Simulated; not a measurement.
## Geometry relaxation, with input and output: GdNi₂B₂C (part 1 of 2)

GdNi₂B₂C (I4/mmm, 6 atoms in the cell), computed with DFT, PBE, plane waves, PAW, spin-polarised.

The structure derives from a Materials Project entry. Figures and captions count atoms from 1; the log counts them from 0 in places.

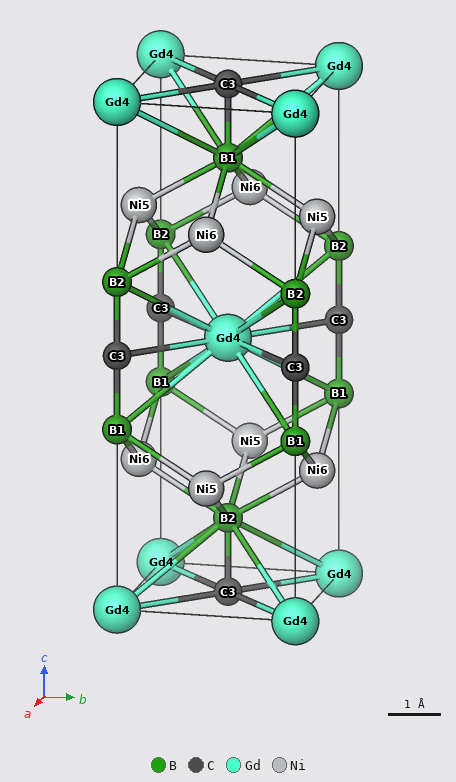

*The structure as given in the input (ball-and-stick view of the cell 2 times as large as that of the calculation, set on its symmetry axes, seen slightly off an axis; atoms are numbered from 1 in the order of the input). An atom can appear more than once, as a periodic image.*

**The input**
```yaml
crystal:
  lattice:
    - [-1.79861628, 1.79861628, 5.16332295]
    - [1.79861628, -1.79861628, 5.16332295]
    - [1.79861628, 1.79861628, -5.16332295]
  atoms:
    - { symbol: B, position: [0.354715, 0.354715, 0.0] }
    - { symbol: B, position: [0.645285, 0.645285, 0.0] }
    - { symbol: C, position: [0.5, 0.5, 0.0] }
    - { symbol: Gd, position: [0.0, 0.0, 0.0], spin: 7.52 }
    - { symbol: Ni, position: [0.75, 0.25, 0.5] }
    - { symbol: Ni, position: [0.25, 0.75, 0.5] }
basis:
  ecutwfc: 420
kpoints:
  mp_grid: { grid: [18, 18, 18] }
hamiltonian:
  xc: pbe
scf:
  occupations: { method: gaussian, width: 0.05 }
  lower_state_search: "off"
output:
  forces: true
  eigenvalues: true
  stress: true
magnetization:
  spin_polarized: true
relax:
  adjacent_minimum: "off"
  f_tol: 0.005
  max_steps: 80
  cell: { stress_tol: 0.05 }
```

Run as:
```bash
dft run input.yaml --threads 8 --pin off --max-ram 14336MiB --backend cpu --events-out ev --progress --plain --runs-dir out
```

**The program's output**
```
basis.fft_grid_basis auto: the FFT boxes are laid along the combinations [[1, 0, 1], [0, 1, 1], [0, 0, 1]] of the cell's own vectors, 3.597, 3.597 and 5.756 Å long. The dense box has 25×25×40 points. Along the cell's own vectors, as sized, it would have 40×40×40, 2.56 times as many. Of the 16 symmetry operations that the crystal satisfies within crystal.symmetry.tolerance (time reversal apart; of a slab, those that keep its plane) the dense box along the cell's own vectors carries 16, and the one as laid loses 12 of those. basis.fft_grid_basis: typed keeps the cell's own vectors: state it where this run's energies or levels are differenced outside the engine with another run's, or held beside a run that keeps those vectors.
Engine: dft, x86_64-unknown-linux-gnu
Pseudopotentials: kind: paw
Pseudopotential: B, paw, valence charge 3, recommended cutoff 420 eV (normal), B.paw
Pseudopotential: C, paw, valence charge 4, recommended cutoff 420 eV (normal), C.paw
Pseudopotential: Gd, paw, valence charge 18, recommended cutoff 420 eV (normal), Gd.paw
Pseudopotential: Ni, paw, valence charge 18, recommended cutoff 420 eV (normal), Ni.paw
Functional definition: PBE
  parameter kappa = 0.804
  parameter beta = 0.06672455060314922
  exchange = pbe_x(kappa = kappa, mu = beta*pi^2/3)
  correlation = pbe_c(beta = beta)
Crystal: 6 atoms, lattice volume = 66.814 Å³
Basis set: ecut = 420 eV, 1309 PW (Γ), FFT grids on a1+a3, a2+a3, a3, exchange–correlation on 50×50×80 points (8 copies of the dense FFT grid, shifted against one another)
Bands: 43, of which v1, the nominal top of the filled ones, is band 32 counted from 1 (31 counted from 0)
Symmetry: 16 space group operations
Space group: I4/mmm (ITA 139), of the structure as read, at distance tolerance 4.1e-5 Å
Magnetic group: BNS 139.531 (UNI 1191), of the structure as read, at distance tolerance 4.1e-5 Å
k-points: 480 of 5832
Non-local potential: B, projectors of the file, l = 0: 2, l = 1: 2, l = 2: 1
Non-local potential: C, projectors of the file, l = 0: 2, l = 1: 2, l = 2: 1
Non-local potential: Gd, projectors of the file, l = 0: 3, l = 1: 2, l = 2: 2, l = 3: 3
Non-local potential: Ni, projectors of the file, l = 0: 3, l = 1: 2, l = 2: 3, l = 3: 1
PAW form: soft (Blöchl's): semilocal exchange-correlation on the pseudo side does not see the compensation charge
PAW one-centre angular grid: B, 110 points (default); XC on 64 Gauss nodes
PAW one-centre angular grid: C, 110 points (default); XC on 64 Gauss nodes
PAW one-centre angular grid: Gd, 590 points (default); XC on 64 Gauss nodes
PAW one-centre angular grid: Ni, 590 points (default); XC on 64 Gauss nodes
Initial density: superposition of atomic densities (chi_scale 0.1, normalization cell, long waves kept (reshape's long-wave potential 0.02 eV rms))
Starting moments: Σ|m| = 7.52 μB on 1 of 6 sites
Initial wavefunctions: pseudopotential atomic-orbital guess
Functional: x = pbe(κ = 0.804, μ = 0.2195149727645171), c = pbe(β = 0.06672455060314922)
SCF iter   1: F=—  HF=-21577.460358 eV  |F-HF|=—  |Δ(HF+E_count)|=         —  Δρ=2.06e-1 (↑2.06e-1 ↓1.57e-1)  dr2=5.70e1  dr2_m=8.61e0  M=6.016 μB ∫|m|=6.126 μB  β_m=0.17  ethr=3.10e-3  ⟨swp⟩=6.0  Hψ=148068  notcnv=0  defer=19
Mixer restart at iter 1: flushing history
preconditioner: auto → Kerker (q_TF=auto, 2.709 Å⁻¹)  [metal: Δε(μ)=0.000 eV  Ē_g=8.651 eV  σ=0.050 eV  W_gap=0.00  n_scr=24 (ndim 8)  ℏωp=30.8 eV  f_vac=0.000  D(μ)=18.32/eV (n_scr^D=402)]
spin=Collinear: Kerker preconditioning applied to the charge; magnetization (m = ρ↑ − ρ↓) channel mixes plain (no charge-response kernel on spin).
SCF iter   2: F=—  HF=-21576.610897 eV  |F-HF|=—  |Δ(HF+E_count)|=   8.49e-1  Δρ=1.84e-1 (↑1.26e-1 ↓1.84e-1)  dr2=6.90e0  dr2_m=1.33e1  M=7.182 μB ∫|m|=7.271 μB  β_m=0.35  ethr=3.10e-3  ⟨swp⟩=3.8  Hψ=95060  notcnv=0  defer=2942
Mixer restart at iter 2: flushing history
SCF iter   3: F=—  HF=-21575.754291 eV  |F-HF|=—  |Δ(HF+E_count)|=   8.57e-1  Δρ=1.28e-1 (↑8.80e-2 ↓1.28e-1)  dr2=3.39e0  dr2_m=6.58e0  M=7.180 μB ∫|m|=7.272 μB  β_m=0.73  ethr=3.10e-3  ⟨swp⟩=2.7  Hψ=83108  notcnv=0  defer=2883
Mixer restart at iter 3: flushing history
SCF iter   4: F=—  HF=-21574.638309 eV  |F-HF|=—  |Δ(HF+E_count)|=    1.12e0  Δρ=4.51e-2 (↑3.07e-2 ↓4.51e-2)  dr2=1.53e0  dr2_m=6.47e-1  M=7.033 μB ∫|m|=7.145 μB  β_m=1.00  ethr=3.10e-3  ⟨swp⟩=2.5  Hψ=77111  notcnv=0  defer=2875
SCF iter   5: F=—  HF=-21575.332875 eV  |F-HF|=—  |Δ(HF+E_count)|=   6.95e-1  Δρ=2.39e-2 (↑2.14e-2 ↓2.39e-2)  dr2=1.04e0  dr2_m=7.71e-3  M=6.997 μB ∫|m|=7.107 μB  β_m=0.30  ethr=2.40e-3  ⟨swp⟩=2.1  Hψ=57326  notcnv=0  defer=2908
Mixer restart at iter 5: flushing history
spin-set hold released at iteration 5 (site moments contracting): the magnetisation degrees of freedom join the quasi-Newton model from the next iteration; the mixer history was flushed
SCF iter   6: F=—  HF=-21576.438644 eV  |F-HF|=—  |Δ(HF+E_count)|=    1.11e0  Δρ=1.24e-2 (↑1.14e-2 ↓1.24e-2)  dr2=4.34e-1  dr2_m=9.35e-4  M=6.978 μB ∫|m|=7.102 μB  β_m=0.55  ethr=1.62e-3  ⟨swp⟩=2.2  Hψ=66286  notcnv=0  defer=3057
SCF iter   7: F=—  HF=-21578.295373 eV  |F-HF|=—  |Δ(HF+E_count)|=    1.86e0  Δρ=7.00e-2 (↑6.52e-2 ↓7.00e-2)  dr2=8.94e0  dr2_m=7.74e-3  M=7.035 μB ∫|m|=7.130 μB  β_m=0.33  ethr=6.78e-4  ⟨swp⟩=3.8  Hψ=96329  notcnv=0  defer=3074  recentre
SCF iter   8: F=—  HF=-21577.395488 eV  |F-HF|=—  |Δ(HF+E_count)|=   9.00e-1  Δρ=8.95e-3 (↑7.48e-3 ↓8.95e-3)  dr2=1.84e-1  dr2_m=2.13e-3  M=7.049 μB ∫|m|=7.161 μB  β_m=0.40  ethr=6.78e-4  ⟨swp⟩=3.0  Hψ=94373  notcnv=0  defer=3045
SCF iter   9: F=—  HF=-21577.448535 eV  |F-HF|=—  |Δ(HF+E_count)|=   5.30e-2  Δρ=6.04e-3 (↑5.62e-3 ↓6.04e-3)  dr2=1.01e-1  dr2_m=1.05e-3  M=7.056 μB ∫|m|=7.169 μB  β_m=0.66  ethr=2.87e-4  ⟨swp⟩=2.1  Hψ=68527  notcnv=0  defer=2987
SCF iter  10: F=—  HF=-21577.436049 eV  |F-HF|=—  |Δ(HF+E_count)|=   1.25e-2  Δρ=2.93e-3 (↑1.44e-3 ↓2.93e-3)  dr2=7.99e-3  dr2_m=6.87e-4  M=7.068 μB ∫|m|=7.186 μB  β_m=0.65  ethr=1.58e-4  ⟨swp⟩=2.0  Hψ=51060  notcnv=0  defer=2987
SCF iter  11: F=—  HF=-21577.436616 eV  |F-HF|=—  |Δ(HF+E_count)|=   5.67e-4  Δρ=2.27e-3 (↑8.19e-4 ↓2.27e-3)  dr2=4.26e-3  dr2_m=4.08e-4  M=7.070 μB ∫|m|=7.189 μB  β_m=0.82  ethr=1.25e-5  ⟨swp⟩=1.5  Hψ=48128  notcnv=0  defer=2974
SCF iter  12: F=—  HF=-21577.436564 eV  |F-HF|=—  |Δ(HF+E_count)|=   5.15e-5  Δρ=6.72e-4 (↑6.72e-4 ↓2.50e-4)  dr2=3.28e-4  dr2_m=4.82e-5  M=7.080 μB ∫|m|=7.201 μB  β_m=0.91  ethr=6.66e-6  ⟨swp⟩=2.0  Hψ=59269  notcnv=0  defer=2974
SCF iter  13: F=—  HF=-21577.436549 eV  |F-HF|=—  |Δ(HF+E_count)|=   1.54e-5  Δρ=3.38e-4 (↑3.38e-4 ↓9.65e-5)  dr2=7.47e-5  dr2_m=1.56e-5  M=7.085 μB ∫|m|=7.207 μB  β_m=0.93  ethr=5.12e-7  ⟨swp⟩=2.2  Hψ=53053  notcnv=0  defer=2974
SCF iter  14: F=—  HF=-21577.436543 eV  |F-HF|=—  |Δ(HF+E_count)|=   6.07e-6  Δρ=2.70e-4 (↑7.05e-5 ↓2.70e-4)  dr2=6.91e-5  dr2_m=6.64e-6  M=7.088 μB ∫|m|=7.212 μB  β_m=0.96  ethr=1.17e-7  ⟨swp⟩=2.0  Hψ=55978  notcnv=0  defer=2974
SCF iter  15: F=—  HF=-21577.436540 eV  |F-HF|=—  |Δ(HF+E_count)|=   2.77e-6  Δρ=5.44e-5 (↑5.44e-5 ↓3.93e-5)  dr2=2.03e-6  dr2_m=9.04e-7  M=7.090 μB ∫|m|=7.213 μB  β_m=0.98  ethr=1.08e-7  ⟨swp⟩=1.6  Hψ=41969  notcnv=0  defer=2974
SCF iter  16: F=—  HF=-21577.436540 eV  |F-HF|=—  |Δ(HF+E_count)|=   2.84e-8  Δρ=6.72e-5 (↑3.66e-5 ↓6.72e-5)  dr2=5.13e-6  dr2_m=2.13e-7  M=7.090 μB ∫|m|=7.214 μB  β_m=0.98  ethr=3.17e-9  ⟨swp⟩=2.5  Hψ=68375  notcnv=0  defer=2974
SCF iter  17: F=—  HF=-21577.436539 eV  |F-HF|=—  |Δ(HF+E_count)|=   9.26e-7  Δρ=1.06e-5 (↑4.25e-6 ↓1.06e-5)  dr2=8.27e-8  dr2_m=2.19e-8  M=7.091 μB ∫|m|=7.215 μB  β_m=0.99  ethr=1.56e-10  ⟨swp⟩=11.1  Hψ=215854  notcnv=0
SCF iter  18: F=—  HF=-21577.436539 eV  |F-HF|=—  |Δ(HF+E_count)|=   4.68e-8  Δρ=1.08e-5 (↑7.46e-6 ↓1.08e-5)  dr2=1.66e-7  dr2_m=2.02e-9  M=7.091 μB ∫|m|=7.215 μB  β_m=0.89  ethr=1.29e-10  ⟨swp⟩=4.8  Hψ=152192  notcnv=0
SCF iter  19: F=-21577.436539 eV  HF=-21577.436539 eV  |F-HF|=1.07e-8  |Δ(HF+E_count)|=   2.11e-8  Δρ=2.65e-6 (↑1.92e-6 ↓2.65e-6)  dr2=1.08e-8  dr2_m=8.95e-11  M=7.091 μB ∫|m|=7.215 μB  ethr=1.29e-10  ⟨swp⟩=2.9  Hψ=133790  notcnv=0
SCF 1 converged in 19 iterations: F = -21577.436539 eV  dr2 = 1.08e-8
  greatest PAW one-centre occupation: 1.000 electrons in one spin orbital (limit 2), on the Ni atom at site 5 (counted from 0), in its partial waves of l = 1
relax step   1: F+E_penalty+E_count = -21577.43653884 eV  Δ(F+E_penalty+E_count) = +0.000e0 eV  max|allowed force component| = 5.686e-2 eV/Å  Δτ_max = 0.0000 Å  P = -1.670 GPa  Ω = 66.814 Å³  (19 SCF iters, dr2 threshold 1.00e-7 eV, accepted)
Crystal: 6 atoms, lattice volume = 66.360 Å³
Basis set: ecut = 420 eV, 1297 PW (Γ), FFT grids on a1+a3, a2+a3, a3, exchange–correlation on 50×50×80 points (8 copies of the dense FFT grid, shifted against one another)
Initial density: handed on by an earlier stage of this run
Starting moments: Σ|m| = 7.52 μB on 1 of 6 sites; this step starts from the density that it was given
Initial wavefunctions: those handed on with the density
iter 1 solved again at ethr=1.74e-5 eV; its pass at ethr=3.10e-3 eV (dr2=1.11e-2 eV) is discarded
SCF iter   1: F=—  HF=-21577.440916 eV  |F-HF|=—  |Δ(HF+E_count)|=         —  Δρ=2.35e-3 (↑1.80e-3 ↓2.35e-3)  dr2=1.03e-2  dr2_m=4.16e-4  M=7.096 μB ∫|m|=7.220 μB  β_m=0.30  ethr=1.74e-5  ⟨swp⟩=1.2  Hψ=154724  notcnv=0
preconditioner: auto → Kerker (q_TF=auto, 2.712 Å⁻¹)  [metal: Δε(μ)=0.003 eV  Ē_g=9.126 eV  σ=0.050 eV  W_gap=0.03  n_scr=24 (ndim 8)  ℏωp=30.9 eV  f_vac=0.000  D(μ)=3.13/eV (n_scr^D=32)]
spin=Collinear: Kerker preconditioning applied to the charge; magnetization (m = ρ↑ − ρ↓) channel mixes plain (no charge-response kernel on spin).
SCF iter   2: F=—  HF=-21577.440320 eV  |F-HF|=—  |Δ(HF+E_count)|=   5.96e-4  Δρ=1.59e-3 (↑1.23e-3 ↓1.59e-3)  dr2=2.58e-3  dr2_m=2.80e-4  M=7.093 μB ∫|m|=7.217 μB  β_m=0.26  ethr=1.61e-5  ⟨swp⟩=2.0  Hψ=58498  notcnv=0
SCF iter   3: F=—  HF=-21577.440045 eV  |F-HF|=—  |Δ(HF+E_count)|=   2.75e-4  Δρ=6.98e-4 (↑5.39e-4 ↓6.98e-4)  dr2=6.86e-4  dr2_m=1.58e-4  M=7.093 μB ∫|m|=7.218 μB  β_m=0.37  ethr=4.03e-6  ⟨swp⟩=2.0  Hψ=48920  notcnv=0
SCF iter   4: F=—  HF=-21577.439990 eV  |F-HF|=—  |Δ(HF+E_count)|=   5.47e-5  Δρ=3.03e-4 (↑2.21e-4 ↓3.03e-4)  dr2=6.77e-5  dr2_m=2.62e-5  M=7.092 μB ∫|m|=7.217 μB  β_m=0.40  ethr=1.07e-6  ⟨swp⟩=2.4  Hψ=59853  notcnv=0
SCF iter   5: F=—  HF=-21577.439993 eV  |F-HF|=—  |Δ(HF+E_count)|=   2.64e-6  Δρ=1.25e-4 (↑1.24e-4 ↓1.25e-4)  dr2=2.13e-5  dr2_m=1.72e-6  M=7.091 μB ∫|m|=7.216 μB  β_m=0.59  ethr=1.06e-7  ⟨swp⟩=2.0  Hψ=63196  notcnv=0
SCF iter   6: F=—  HF=-21577.439993 eV  |F-HF|=—  |Δ(HF+E_count)|=   5.52e-7  Δρ=3.38e-5 (↑2.46e-5 ↓3.38e-5)  dr2=2.92e-6  dr2_m=3.28e-8  M=7.090 μB ∫|m|=7.216 μB  β_m=0.77  ethr=3.33e-8  ⟨swp⟩=2.0  Hψ=62479  notcnv=0
SCF iter   7: F=—  HF=-21577.439992 eV  |F-HF|=—  |Δ(HF+E_count)|=   3.10e-7  Δρ=2.88e-5 (↑2.20e-5 ↓2.88e-5)  dr2=1.75e-6  dr2_m=8.46e-9  M=7.090 μB ∫|m|=7.216 μB  β_m=0.80  ethr=9.37e-10  ⟨swp⟩=5.6  Hψ=168595  notcnv=0
SCF iter   8: F=-21577.439992 eV  HF=-21577.439992 eV  |F-HF|=1.54e-7  |Δ(HF+E_count)|=   1.17e-7  Δρ=7.92e-6 (↑6.66e-6 ↓7.92e-6)  dr2=1.58e-7  dr2_m=3.71e-10  M=7.090 μB ∫|m|=7.216 μB  ethr=9.37e-10  ⟨swp⟩=3.0  Hψ=125127  notcnv=0
SCF 2 converged in 8 iterations: F = -21577.439992 eV  dr2 = 1.58e-7
relax step   2: F+E_penalty+E_count = -21577.43999194 eV  Δ(F+E_penalty+E_count) = -3.453e-3 eV  max|allowed force component| = 4.479e-3 eV/Å  Δτ_max = 0.0011 Å  P = -0.416 GPa  Ω = 66.360 Å³  energy of the carried Pulay correction = +4.840e-4 eV  (8 SCF iters, dr2 threshold 6.00e-7 eV, accepted)
Crystal: 6 atoms, lattice volume = 66.213 Å³
Basis set: ecut = 420 eV, 1281 PW (Γ), FFT grids on a1+a3, a2+a3, a3, exchange–correlation on 50×50×80 points (8 copies of the dense FFT grid, shifted against one another)
iter 1 solved again at ethr=1.26e-6 eV; its pass at ethr=3.10e-3 eV (dr2=8.06e-4 eV) is discarded
SCF iter   1: F=—  HF=-21577.440411 eV  |F-HF|=—  |Δ(HF+E_count)|=         —  Δρ=6.69e-4 (↑5.18e-4 ↓6.69e-4)  dr2=7.47e-4  dr2_m=4.39e-5  M=7.092 μB ∫|m|=7.217 μB  β_m=0.30  ethr=1.26e-6  ⟨swp⟩=2.1  Hψ=161443  notcnv=0
preconditioner: auto → Kerker (q_TF=auto, 2.713 Å⁻¹)  [metal: Δε(μ)=0.001 eV  Ē_g=9.138 eV  σ=0.050 eV  W_gap=0.01  n_scr=24 (ndim 8)  ℏωp=31.0 eV  f_vac=0.000  D(μ)=3.11/eV (n_scr^D=32)]
spin=Collinear: Kerker preconditioning applied to the charge; magnetization (m = ρ↑ − ρ↓) channel mixes plain (no charge-response kernel on spin).
SCF iter   2: F=—  HF=-21577.440376 eV  |F-HF|=—  |Δ(HF+E_count)|=   3.46e-5  Δρ=4.71e-4 (↑3.41e-4 ↓4.71e-4)  dr2=2.10e-4  dr2_m=2.96e-5  M=7.091 μB ∫|m|=7.216 μB  β_m=0.26  ethr=1.17e-6  ⟨swp⟩=2.0  Hψ=48834  notcnv=0
SCF iter   3: F=—  HF=-21577.440348 eV  |F-HF|=—  |Δ(HF+E_count)|=   2.84e-5  Δρ=2.16e-4 (↑1.71e-4 ↓2.16e-4)  dr2=4.76e-5  dr2_m=1.66e-5  M=7.091 μB ∫|m|=7.216 μB  β_m=0.38  ethr=3.28e-7  ⟨swp⟩=2.0  Hψ=48749  notcnv=0
SCF iter   4: F=—  HF=-21577.440346 eV  |F-HF|=—  |Δ(HF+E_count)|=   1.95e-6  Δρ=9.96e-5 (↑6.25e-5 ↓9.96e-5)  dr2=6.20e-6  dr2_m=2.63e-6  M=7.090 μB ∫|m|=7.216 μB  β_m=0.39  ethr=7.43e-8  ⟨swp⟩=2.3  Hψ=60982  notcnv=0
SCF iter   5: F=—  HF=-21577.440347 eV  |F-HF|=—  |Δ(HF+E_count)|=   5.28e-7  Δρ=4.42e-5 (↑3.35e-5 ↓4.42e-5)  dr2=2.29e-6  dr2_m=1.79e-7  M=7.090 μB ∫|m|=7.215 μB  β_m=0.62  ethr=9.68e-9  ⟨swp⟩=2.0  Hψ=64025  notcnv=0
SCF iter   6: F=-21577.440346 eV  HF=-21577.440347 eV  |F-HF|=1.35e-7  |Δ(HF+E_count)|=   3.09e-8  Δρ=9.31e-6 (↑9.31e-6 ↓7.06e-6)  dr2=1.65e-7  dr2_m=3.46e-9  M=7.090 μB ∫|m|=7.215 μB  ethr=9.37e-10  ⟨swp⟩=3.5  Hψ=168060  notcnv=0
SCF 3 converged in 6 iterations: F = -21577.440346 eV  dr2 = 1.65e-7
relax step   3: F+E_penalty+E_count = -21577.44034640 eV  Δ(F+E_penalty+E_count) = -3.545e-4 eV  max|allowed force component| = 8.427e-3 eV/Å  Δτ_max = 0.0002 Å  P = -0.004 GPa  Ω = 66.213 Å³  energy of the carried Pulay correction = +6.422e-4 eV  (6 SCF iters, dr2 threshold 6.00e-7 eV, accepted)
Crystal: 6 atoms, lattice volume = 66.209 Å³
iter 1 solved again at ethr=2.02e-8 eV; its pass at ethr=3.10e-3 eV (dr2=1.29e-5 eV) is discarded
SCF iter   1: F=—  HF=-21577.440359 eV  |F-HF|=—  |Δ(HF+E_count)|=         —  Δρ=8.20e-5 (↑5.39e-5 ↓8.20e-5)  dr2=1.26e-5  dr2_m=9.60e-7  M=7.090 μB ∫|m|=7.215 μB  β_m=0.30  ethr=2.02e-8  ⟨swp⟩=2.2  Hψ=182864  notcnv=0
preconditioner: auto → Kerker (q_TF=auto, 2.713 Å⁻¹)  [metal: Δε(μ)=0.001 eV  Ē_g=9.139 eV  σ=0.050 eV  W_gap=0.01  n_scr=24 (ndim 8)  ℏωp=31.0 eV  f_vac=0.000  D(μ)=3.10/eV (n_scr^D=32)]
spin=Collinear: Kerker preconditioning applied to the charge; magnetization (m = ρ↑ − ρ↓) channel mixes plain (no charge-response kernel on spin).
SCF iter   2: F=—  HF=-21577.440360 eV  |F-HF|=—  |Δ(HF+E_count)|=   4.60e-7  Δρ=5.34e-5 (↑5.34e-5 ↓4.51e-5)  dr2=2.82e-6  dr2_m=4.01e-7  M=7.090 μB ∫|m|=7.215 μB  β_m=0.29  ethr=1.97e-8  ⟨swp⟩=1.9  Hψ=43430  notcnv=0
SCF iter   3: F=—  HF=-21577.440359 eV  |F-HF|=—  |Δ(HF+E_count)|=   8.23e-7  Δρ=3.95e-5 (↑2.44e-5 ↓3.95e-5)  dr2=2.69e-6  dr2_m=3.19e-7  M=7.090 μB ∫|m|=7.215 μB  β_m=0.32  ethr=4.41e-9  ⟨swp⟩=2.0  Hψ=53785  notcnv=0
SCF iter   4: F=—  HF=-21577.440359 eV  |F-HF|=—  |Δ(HF+E_count)|=   1.55e-7  Δρ=1.24e-5 (↑1.24e-5 ↓7.23e-6)  dr2=1.39e-7  dr2_m=2.51e-8  M=7.089 μB ∫|m|=7.215 μB  β_m=0.66  ethr=4.20e-9  ⟨swp⟩=2.1  Hψ=57802  notcnv=0
SCF iter   5: F=—  HF=-21577.440359 eV  |F-HF|=—  |Δ(HF+E_count)|=   1.69e-8  Δρ=6.04e-6 (↑1.69e-6 ↓6.04e-6)  dr2=2.40e-8  dr2_m=5.43e-9  M=7.089 μB ∫|m|=7.215 μB  β_m=0.81  ethr=2.17e-10  ⟨swp⟩=2.0  Hψ=64274  notcnv=0
SCF iter   6: F=—  HF=-21577.440359 eV  |F-HF|=—  |Δ(HF+E_count)|=  8.22e-10  Δρ=2.15e-6 (↑1.42e-6 ↓2.15e-6)  dr2=3.82e-9  dr2_m=1.07e-9  M=7.089 μB ∫|m|=7.215 μB  β_m=0.78  ethr=6.93e-12  ⟨swp⟩=3.2  Hψ=167592  notcnv=0
SCF iter   7: F=-21577.440359 eV  HF=-21577.440359 eV  |F-HF|=4.77e-9  |Δ(HF+E_count)|=  2.69e-10  Δρ=2.14e-6 (↑8.78e-7 ↓2.14e-6)  dr2=3.63e-9  dr2_m=3.94e-10  M=7.089 μB ∫|m|=7.215 μB  ethr=5.97e-12  ⟨swp⟩=5.1  Hψ=145754  notcnv=0
SCF 4 converged in 7 iterations: F = -21577.440359 eV  dr2 = 3.63e-9
relax step   4: F+E_penalty+E_count = -21577.44035859 eV  Δ(F+E_penalty+E_count) = -1.219e-5 eV  max|allowed force component| = 5.668e-3 eV/Å  Δτ_max = 0.0004 Å  P = +0.005 GPa  Ω = 66.209 Å³  energy of the carried Pulay correction = +6.465e-4 eV  (7 SCF iters, dr2 threshold 4.44e-9 eV, accepted)
Crystal: 6 atoms, lattice volume = 66.208 Å³
iter 1 solved again at ethr=1.08e-7 eV; its pass at ethr=3.10e-3 eV (dr2=6.92e-5 eV) is discarded
```

Cost: the run behind this (6 atoms in its input) took 2.8 min of wall time on 8 threads of Intel Xeon Platinum 8259CL (Skylake/Cascade Lake), with a peak memory of 2.1 GiB. The host was shared with other jobs. The program was a development build.
